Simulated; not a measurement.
**CH4BFSi: geometry relaxation**

CH4BFSi, computed with RKS PBE-D4/def2-SVP.

Figures and captions count atoms from 1; the log counts them from 0 in places.

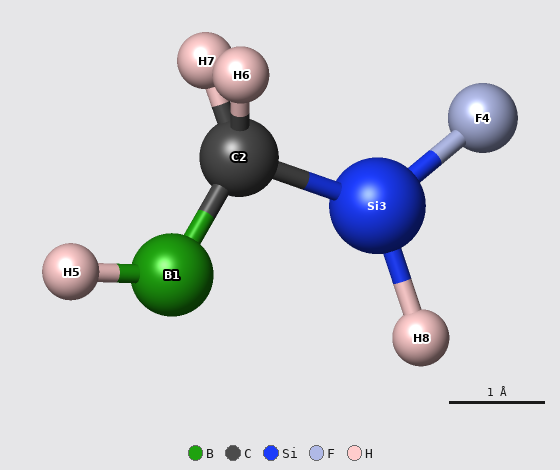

**Figure 1.** The starting structure (ball-and-stick view, seen at a tilt; atoms are numbered from 1 in the order of the input). Bond lengths as drawn: B–C 1.50 Å, B–H 1.20 Å, C–H 1.06 to 1.08 Å, C–Si 1.70 Å, F–Si 1.59 Å, H–H 0.65 Å and H–Si 1.47 Å.

## Input file
```yaml
crystal:
  periodic: [false, false, false]
  atoms:
    - {symbol: B, position_ang: [-1.254621, 0.443364, -0.039524]}
    - {symbol: C, position_ang: [0.186290, 0.710250, -0.353568]}
    - {symbol: Si, position_ang: [1.059233, -0.655360, 0.165336]}
    - {symbol: F, position_ang: [2.625440, -0.879953, 0.052868]}
    - {symbol: H, position_ang: [-2.124531, 1.227128, -0.291796]}
    - {symbol: H, position_ang: [0.604415, 1.668880, -0.180942]}
    - {symbol: H, position_ang: [0.587999, 1.598607, -0.822826]}
    - {symbol: H, position_ang: [0.489010, -1.848976, 0.802322]}
basis:
  gaussian: {orbitals: def2-SVP}
hamiltonian: {xc: pbe, dispersion: d4}
relax: {f_tol: 0.03, max_steps: 250}
```

Command:
```bash
dft run in.yaml --threads 2 --pin off --events-out ev --progress --plain --max-ram 4352MiB
```

## The program's output
```
Functional definition: PBE
  name "PBE"
  cite "Perdew, Burke & Ernzerhof, Phys. Rev. Lett. 77, 3865 (1996) doi:10.1103/PhysRevLett.77.3865"
  parent pbe
  parameter kappa = 0.804
  parameter beta = 0.06672455060314922
  exchange = pbe_x(kappa = kappa, mu = beta*pi^2/3)
  correlation = pbe_c(beta = beta)
888 factors; their error is unknown
mean field evaluation 1: about -12339.0627 eV, gradient 6.3e1 eV
mean field evaluation 2: about -12289.2923 eV, gradient 1.3e2 eV
mean field evaluation 4: about -12339.5105 eV, gradient 4.0e1 eV
mean field evaluation 8: about -12350.1832 eV, gradient 8.4e-1 eV
mean field evaluation 16: about -12350.1352 eV, gradient 8.2e-3 eV
mean field -12350.13517653 eV, -453.8590965151 hartree, gradient 5.0e-5 eV, S^2 0.000000; 1 other end points of the search recorded, 0 dependent functions left out
the calculation of the forces begins
reference -12350.13520950 eV, -453.8590977269 hartree; 19, 19 occupied and 61, 61 virtual orbitals, 888 factors
relax step   1: F+E_penalty+E_count = -12350.29124242 eV  Δ(F+E_penalty+E_count) = +0.000e0 eV  max|allowed force component| = 1.214e1 eV/Å  Δτ_max = 0.0000 Å  (52 SCF iters, accepted)
these checks for a lower state are left out or cut short: starts, cluster_reference, orbital_swaps, neighbouring_geometries, increment
888 factors; their error is unknown
mean field evaluation 32: about -12352.1436 eV, gradient 1.2e-1 eV
mean field -12352.14359015 eV, -453.9329043542 hartree, gradient 2.3e-5 eV, S^2 0.000000; 0 other end points of the search recorded, 0 dependent functions left out
[... from here on the field's lines of each further geometry are left out, up to the last ...]
relax step   2: F+E_penalty+E_count = -12352.29854044 eV  Δ(F+E_penalty+E_count) = -2.007e0 eV  max|allowed force component| = 4.674e0 eV/Å  Δτ_max = 0.1949 Å  (36 SCF iters, accepted)
relax step   3: F+E_penalty+E_count = -12353.21321445 eV  Δ(F+E_penalty+E_count) = -9.147e-1 eV  max|allowed force component| = 2.121e0 eV/Å  Δτ_max = 0.1953 Å  (36 SCF iters, accepted)
relax step   4: F+E_penalty+E_count = -12354.14549175 eV  Δ(F+E_penalty+E_count) = -9.323e-1 eV  max|allowed force component| = 3.780e0 eV/Å  Δτ_max = 0.1945 Å  (37 SCF iters, accepted)
relax step   5: F+E_penalty+E_count = -12355.15517771 eV  Δ(F+E_penalty+E_count) = -1.010e0 eV  max|allowed force component| = 4.047e0 eV/Å  Δτ_max = 0.1987 Å  (36 SCF iters, accepted)
relax step   6: F+E_penalty+E_count = -12356.26895369 eV  Δ(F+E_penalty+E_count) = -1.114e0 eV  max|allowed force component| = 1.683e0 eV/Å  Δτ_max = 0.1939 Å  (34 SCF iters, accepted)
relax step   7: F+E_penalty+E_count = -12356.66217012 eV  Δ(F+E_penalty+E_count) = -3.932e-1 eV  max|allowed force component| = 1.699e0 eV/Å  Δτ_max = 0.1950 Å  (35 SCF iters, accepted)
relax step   8: F+E_penalty+E_count = -12356.89537685 eV  Δ(F+E_penalty+E_count) = -2.332e-1 eV  max|allowed force component| = 8.690e-1 eV/Å  Δτ_max = 0.1999 Å  (34 SCF iters, accepted)
relax step   9: F+E_penalty+E_count = -12356.93894058 eV  Δ(F+E_penalty+E_count) = -4.356e-2 eV  max|allowed force component| = 1.174e0 eV/Å  Δτ_max = 0.0713 Å  (28 SCF iters, accepted)
relax step  10: F+E_penalty+E_count = -12356.99318561 eV  Δ(F+E_penalty+E_count) = -5.425e-2 eV  max|allowed force component| = 1.803e-1 eV/Å  Δτ_max = 0.0486 Å  (28 SCF iters, accepted)
relax step  11: F+E_penalty+E_count = -12357.00878401 eV  Δ(F+E_penalty+E_count) = -1.560e-2 eV  max|allowed force component| = 2.145e-1 eV/Å  Δτ_max = 0.0608 Å  (28 SCF iters, accepted)
relax step  12: F+E_penalty+E_count = -12357.02591716 eV  Δ(F+E_penalty+E_count) = -1.713e-2 eV  max|allowed force component| = 9.790e-1 eV/Å  Δτ_max = 0.1956 Å  (28 SCF iters, accepted)
relax step  13: F+E_penalty+E_count = -12357.06029329 eV  Δ(F+E_penalty+E_count) = -3.438e-2 eV  max|allowed force component| = 7.101e-1 eV/Å  Δτ_max = 0.0401 Å  (28 SCF iters, accepted)
relax step  14: F+E_penalty+E_count = -12357.14624478 eV  Δ(F+E_penalty+E_count) = -8.595e-2 eV  max|allowed force component| = 3.513e-1 eV/Å  Δτ_max = 0.2000 Å  (33 SCF iters, accepted)
relax step  15: F+E_penalty+E_count = -12357.13958968 eV  Δ(F+E_penalty+E_count) = +6.655e-3 eV  max|allowed force component| = 7.960e-1 eV/Å  Δτ_max = 0.1985 Å  (35 SCF iters, rejected (line search))
relax step  16: F+E_penalty+E_count = -12357.19596782 eV  Δ(F+E_penalty+E_count) = -4.972e-2 eV  max|allowed force component| = 2.805e-1 eV/Å  Δτ_max = 0.0966 Å  (29 SCF iters, accepted)
relax step  17: F+E_penalty+E_count = -12357.20339770 eV  Δ(F+E_penalty+E_count) = -7.430e-3 eV  max|allowed force component| = 2.989e-1 eV/Å  Δτ_max = 0.1000 Å  (29 SCF iters, accepted)
relax step  18: F+E_penalty+E_count = -12357.20682441 eV  Δ(F+E_penalty+E_count) = -3.427e-3 eV  max|allowed force component| = 2.342e-1 eV/Å  Δτ_max = 0.0596 Å  (28 SCF iters, accepted)
relax step  19: F+E_penalty+E_count = -12357.20702213 eV  Δ(F+E_penalty+E_count) = -1.977e-4 eV  max|allowed force component| = 2.094e-1 eV/Å  Δτ_max = 0.0153 Å  (30 SCF iters, accepted)
relax step  20: F+E_penalty+E_count = -12357.21239864 eV  Δ(F+E_penalty+E_count) = -5.377e-3 eV  max|allowed force component| = 5.727e-2 eV/Å  Δτ_max = 0.0512 Å  (28 SCF iters, accepted)
the calculation of the forces begins
reference -12357.07438171 eV, -454.1141076021 hartree; 19, 19 occupied and 61, 61 virtual orbitals, 888 factors
relax step  21: F+E_penalty+E_count = -12357.21258003 eV  Δ(F+E_penalty+E_count) = -1.814e-4 eV  max|allowed force component| = 2.100e-2 eV/Å  Δτ_max = 0.0082 Å  (23 SCF iters, accepted)
888 factors; their error is unknown
mean field evaluation 192: about -12357.0744 eV, gradient 2.4e-3 eV
```

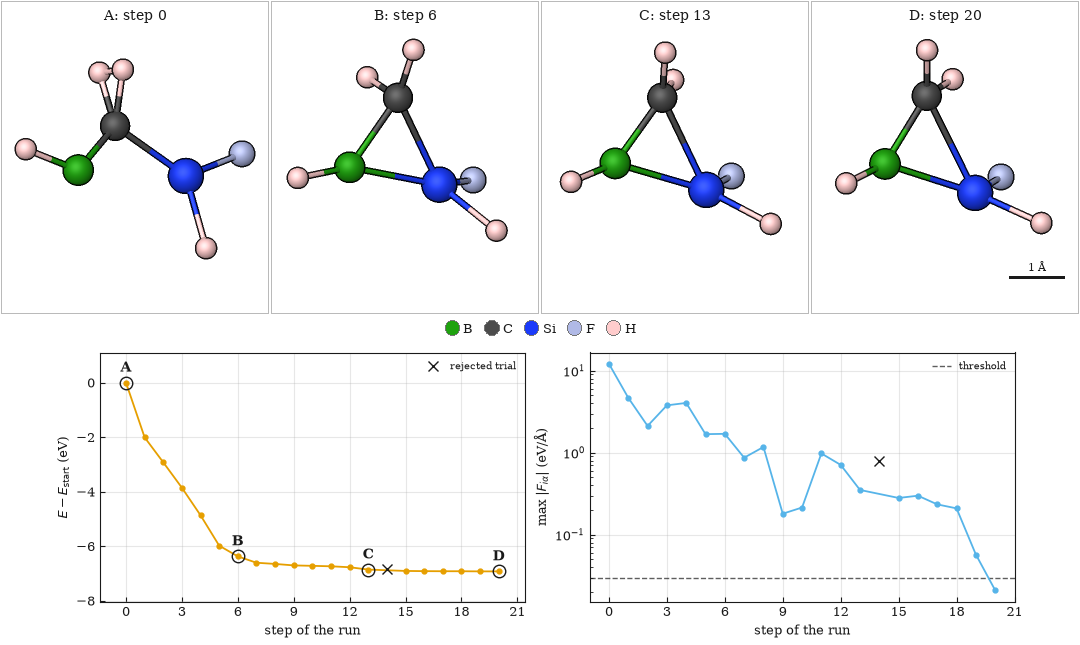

**Figure 2.** Frames of the relaxation (ball-and-stick view, seen at a tilt) above the curves, on which the letters mark them (the first geometry is step 0 here and step 1 in the log).

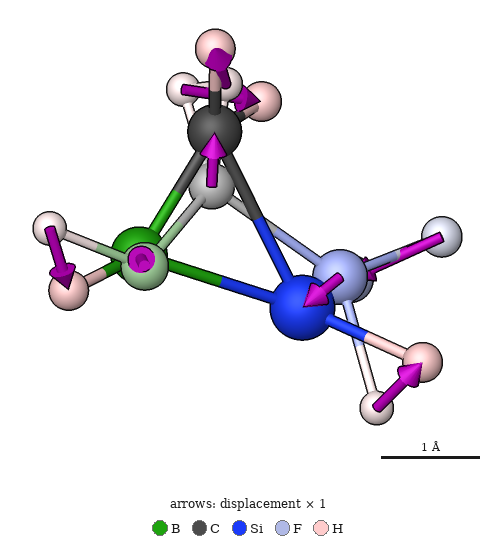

**Figure 3.** Start (faint) and end (solid) with the displacements as pink arrows, at true length (ball-and-stick view, seen at a tilt). The two geometries are laid on each other by the best rigid fit. After 20 geometry steps the energy has fallen by 6.921 eV. Largest force component: 12 eV/Å at the start, 0.021 eV/Å at the end. The line search rejected the trial step at point 14 (counted from 0) and went back. The largest move after the best rigid fit is that of F4, 1.05 Å. Largest moves by element: F 1.05 Å, H 0.91 Å, B 0.66 Å, C 0.59 Å, Si 0.54 Å. Distances before and after: H6–H7 0.646 → 1.821 Å, B1–Si3 2.570 → 1.905 Å, C2–Si3 1.702 → 2.079 Å, Si3–F4 1.586 → 1.645 Å. New bonds form: B1–Si3 (2.57 → 1.90 Å). Bonds break: H6–H7 (0.65 → 1.82 Å). Among the angles that change: H6–C2–H7 35.1° → 110.2°, Si3–C2–H7 126.9° → 80.2°, B1–C2–Si3 106.6° → 61.9°. (Atoms are counted from 1 in the order of the input.)

```
mean field -12357.07434995 eV, -454.1141064348 hartree, gradient 1.1e-5 eV, S^2 0.000000; 1 other end points of the search recorded, 0 dependent functions left out
the calculation of the forces begins
reference -12357.07438171 eV, -454.1141076021 hartree; 19, 19 occupied and 61, 61 virtual orbitals, 888 factors
Total energy: -12357.21261179 eV, -454.1191874637 hartree
Atom 0 at    -0.850219     0.403775    -0.528702 Å, force     0.009169     0.003366     0.011355 eV/Å
Atom 1 at     0.307679     1.274244    -0.164833 Å, force     0.001142    -0.020999    -0.020267 eV/Å
Atom 2 at     0.533534    -0.784188     0.020590 Å, force    -0.008386     0.003737    -0.002761 eV/Å
Atom 3 at     1.925433    -1.062051    -0.811777 Å, force    -0.001491     0.004292    -0.000079 eV/Å
Atom 4 at    -2.036367     0.525210    -0.334182 Å, force     0.003381     0.002857    -0.002919 eV/Å
Atom 5 at     0.208558     2.234356     0.378222 Å, force     0.000998    -0.000358     0.003147 eV/Å
Atom 6 at     1.342524     1.161621    -0.559578 Å, force    -0.006973     0.009478     0.007310 eV/Å
Atom 7 at     0.742094    -1.489028     1.332130 Å, force     0.002160    -0.002372     0.004216 eV/Å
Dipole moment:     0.019190     0.036368     0.211013 e Å
```

## Trajectory as extended XYZ (Å, eV, eV/Å), 13 of the 21 frames kept, from step=1 to step=21
```
8
Properties=species:S:1:pos:R:3:forces:R:3 step=1 energy=-12350.29124
B    -1.2546    0.4434   -0.0395    0.7223  -0.9611  -0.7590
C     0.1863    0.7103   -0.3536   -3.8646  -4.4579   0.3726
Si    1.0592   -0.6554    0.1653   -1.7679  -1.1274   1.5562
F     2.6254   -0.8800    0.0529    2.0091  -0.4166  -0.9422
H    -2.1245    1.2271   -0.2918   -0.4327   0.2339   0.0291
H     0.6044    1.6689   -0.1809    2.2989   5.3856  11.5800
H     0.5880    1.5986   -0.8228    0.9526   1.4130 -12.1360
H     0.4890   -1.8490    0.8023    0.0822  -0.0695   0.2993
8
Properties=species:S:1:pos:R:3:forces:R:3 step=3 energy=-12353.21321
B    -1.2176    0.3520   -0.2149    0.6307   0.1607  -0.3235
C     0.2040    0.8006   -0.2450    0.0006   1.8767  -0.2935
Si    1.0451   -0.6527    0.3031    0.6721  -0.8433  -0.0664
F     2.5600   -1.0643   -0.2836   -0.9193  -0.0243  -0.1954
H    -2.1925    1.0785   -0.3980    0.0171  -0.5543  -0.1072
H     0.6225    1.8926    0.0513   -0.2197   0.3478   2.1208
H     0.6641    1.6723   -0.9017   -0.1972  -1.1287  -1.4849
H     0.4876   -1.8151    1.0206    0.0157   0.1655   0.3500
8
Properties=species:S:1:pos:R:3:forces:R:3 step=4 energy=-12354.14549
B    -1.1398    0.3478   -0.2840   -0.0271  -0.3475  -0.4199
C     0.2361    0.9009   -0.1890    1.8103   3.7804   0.2292
Si    1.0247   -0.6558    0.3014    0.3146  -0.6514  -0.7019
F     2.4779   -1.1354   -0.4162   -1.2661   0.1201   0.1150
H    -2.2047    0.9573   -0.4463    0.2851  -0.5602  -0.0711
H     0.6031    1.9842    0.2218   -0.7250  -0.9689   1.1034
H     0.6934    1.6318   -0.9741   -0.5338  -1.6230  -0.5672
H     0.4825   -1.7669    1.1182    0.1420   0.2503   0.3124
8
Properties=species:S:1:pos:R:3:forces:R:3 step=6 energy=-12356.26895
B    -0.9398    0.3266   -0.3990    0.1332  -0.0022  -0.4011
C     0.3302    1.1511   -0.0718    1.6833   1.6670   0.4359
Si    0.8658   -0.6634    0.1631   -1.2392   0.1316  -0.9822
F     2.2692   -1.1989   -0.5711   -0.8164   0.2194   0.2147
H    -2.1290    0.7349   -0.5086    0.7781  -0.6625   0.0658
H     0.5342    2.0895    0.5937   -0.5108  -1.0956  -0.8333
H     0.7221    1.4633   -1.1577   -0.5328  -0.8712   1.4978
H     0.5205   -1.6392    1.2834    0.5045   0.6135   0.0025
8
Properties=species:S:1:pos:R:3:forces:R:3 step=8 energy=-12356.89538
B    -0.8451    0.3396   -0.4739   -0.3789   0.8036  -0.0128
C     0.3614    1.1715    0.0848    0.2075   0.7312  -0.8645
Si    0.7374   -0.6503    0.0484   -0.1134  -0.5890   0.8690
F     2.0091   -1.2640   -0.7794    0.1407   0.1287  -0.1519
H    -2.0430    0.5718   -0.6216    0.3749  -0.2376  -0.0166
H     0.4398    2.1414    0.6624   -0.0306  -0.7329  -0.2857
H     0.8477    1.3154   -0.9673   -0.3486  -0.0257   0.6621
H     0.6660   -1.3615    1.3785    0.1484  -0.0783  -0.1996
8
Properties=species:S:1:pos:R:3:forces:R:3 step=9 energy=-12356.93894
B    -0.8544    0.3764   -0.4779   -0.1564   0.2164   0.1818
C     0.3678    1.1898    0.0543   -0.5356  -1.1737  -0.0385
Si    0.7272   -0.6543    0.0911   -0.1449  -0.2648   0.1725
F     2.0078   -1.2322   -0.7727   -0.1070   0.1678   0.0399
H    -2.0533    0.5675   -0.6459    0.3226  -0.0914  -0.0082
H     0.4759    2.0908    0.6273    0.0173   0.9549   0.6993
H     0.8126    1.3352   -0.9424    0.5153   0.0938  -0.8778
H     0.6897   -1.4092    1.3981    0.0886   0.0969  -0.1690
8
Properties=species:S:1:pos:R:3:forces:R:3 step=11 energy=-12357.00878
B    -0.8690    0.3913   -0.4676    0.0970   0.0236  -0.0248
C     0.3552    1.1823    0.0482    0.0195   0.2126  -0.1822
Si    0.6852   -0.6708    0.1063   -0.0600  -0.1581   0.0449
F     1.9662   -1.1798   -0.7926    0.0036   0.0461  -0.0316
H    -2.0496    0.5590   -0.6581   -0.0708  -0.0047   0.0485
H     0.4482    2.1184    0.6368   -0.0334  -0.0703  -0.0763
H     0.9022    1.2813   -0.9442    0.0183  -0.0330   0.2145
H     0.7349   -1.4177    1.4031    0.0258  -0.0163   0.0069
8
Properties=species:S:1:pos:R:3:forces:R:3 step=13 energy=-12357.06029
B    -0.8846    0.4081   -0.4875    0.1887  -0.0732  -0.0406
C     0.3267    1.2028    0.0062    0.3958   0.3189  -0.5530
Si    0.6257   -0.6923    0.1104    0.0253  -0.1260  -0.1509
F     1.9281   -1.1024   -0.8211   -0.0939   0.0359   0.0996
H    -2.0791    0.5422   -0.5996   -0.0600   0.0103   0.1393
H     0.3847    2.1568    0.5784   -0.0256  -0.1756  -0.1666
H     1.0956    1.1974   -0.8540   -0.4164  -0.0152   0.7101
H     0.7762   -1.4486    1.3991   -0.0138   0.0248  -0.0378
8
Properties=species:S:1:pos:R:3:forces:R:3 step=14 energy=-12357.14624
B    -0.8751    0.4115   -0.4965    0.0981  -0.1033  -0.2310
C     0.3384    1.2207   -0.0920   -0.2631   0.3439  -0.2085
Si    0.5811   -0.7380    0.0516    0.0478  -0.1879   0.0116
F     1.9655   -1.0642   -0.7921   -0.2123   0.0316   0.0483
H    -2.0828    0.5586   -0.4279    0.2462  -0.0489   0.1394
H     0.2539    2.1731    0.4734    0.2392  -0.0804  -0.0799
H     1.2581    1.1738   -0.7399   -0.1904   0.0363   0.3513
H     0.7342   -1.4717    1.3553    0.0345   0.0087  -0.0311
8
Properties=species:S:1:pos:R:3:forces:R:3 step=16 energy=-12357.19597
B    -0.8657    0.4052   -0.5321    0.0146   0.0146   0.0372
C     0.3110    1.2553   -0.1375    0.1712  -0.0432  -0.2072
Si    0.5570   -0.7537    0.0355    0.0708  -0.0719  -0.1242
F     1.9512   -1.0620   -0.7984   -0.1910   0.0459   0.0967
H    -2.0642    0.5294   -0.3677    0.1782  -0.0327   0.0201
H     0.2502    2.1955    0.4431    0.0186   0.0408  -0.0430
H     1.3068    1.1675   -0.6567   -0.2805   0.0281   0.2491
H     0.7269   -1.4733    1.3457    0.0182   0.0184  -0.0288
8
Properties=species:S:1:pos:R:3:forces:R:3 step=18 energy=-12357.20682
B    -0.8482    0.4047   -0.5317   -0.2342  -0.0141   0.0181
C     0.3056    1.2796   -0.1799    0.1848   0.0119   0.0514
Si    0.5303   -0.7766    0.0156    0.1612  -0.1528  -0.1075
F     1.9260   -1.0631   -0.8201   -0.1509   0.0473   0.1030
H    -2.0384    0.5178   -0.3143    0.1640   0.0244  -0.0734
H     0.1975    2.2393    0.3640    0.0427  -0.0115  -0.0272
H     1.3617    1.1443   -0.5262   -0.1899   0.1017  -0.0021
H     0.7388   -1.4822    1.3245    0.0223  -0.0069   0.0378
8
Properties=species:S:1:pos:R:3:forces:R:3 step=19 energy=-12357.20702
B    -0.8428    0.4045   -0.5230   -0.2094  -0.0188  -0.0203
C     0.3049    1.2913   -0.1868    0.1932  -0.1023   0.0972
Si    0.5326   -0.7876    0.0169   -0.0600  -0.0309  -0.0399
F     1.9212   -1.0677   -0.8191    0.0137   0.0235   0.0220
H    -2.0344    0.5188   -0.3173    0.1537   0.0116  -0.0419
H     0.1896    2.2490    0.3585    0.0453   0.0058  -0.0399
H     1.3630    1.1531   -0.5223   -0.1678   0.1050  -0.0071
H     0.7392   -1.4975    1.3249    0.0314   0.0061   0.0299
8
Properties=species:S:1:pos:R:3:forces:R:3 step=21 energy=-12357.21258
B    -0.8502    0.4038   -0.5287    0.0092   0.0034   0.0114
C     0.3077    1.2742   -0.1648    0.0011  -0.0210  -0.0203
Si    0.5335   -0.7842    0.0206   -0.0084   0.0037  -0.0028
F     1.9254   -1.0621   -0.8118   -0.0015   0.0043  -0.0001
H    -2.0364    0.5252   -0.3342    0.0034   0.0029  -0.0029
H     0.2086    2.2344    0.3782    0.0010  -0.0004   0.0031
H     1.3425    1.1616   -0.5596   -0.0070   0.0095   0.0073
H     0.7421   -1.4890    1.3321    0.0022  -0.0024   0.0042
```

## Summary

```json
{"quantity": "outcome", "value": "converged"}
{"quantity": "total energy", "value": "−12357.2126 eV"}
{"quantity": "mean-field energy", "value": "−12357.0744 eV"}
{"quantity": "dispersion energy", "value": "−0.1382 eV"}
{"quantity": "SCF solution under orbital rotations", "value": "stable"}
{"quantity": "largest force (length of the vector) at the end", "value": "0.029 eV/Å"}
{"quantity": "dipole moment", "value": "1.03 D"}
{"quantity": "hardware", "value": "2 threads of Intel Xeon @ 2.50GHz, 11 GiB of memory available, shared host"}
{"quantity": "wall time", "value": "56 s (CPU time 1.7 min)"}
{"quantity": "peak memory", "value": "0.16 GiB"}
```
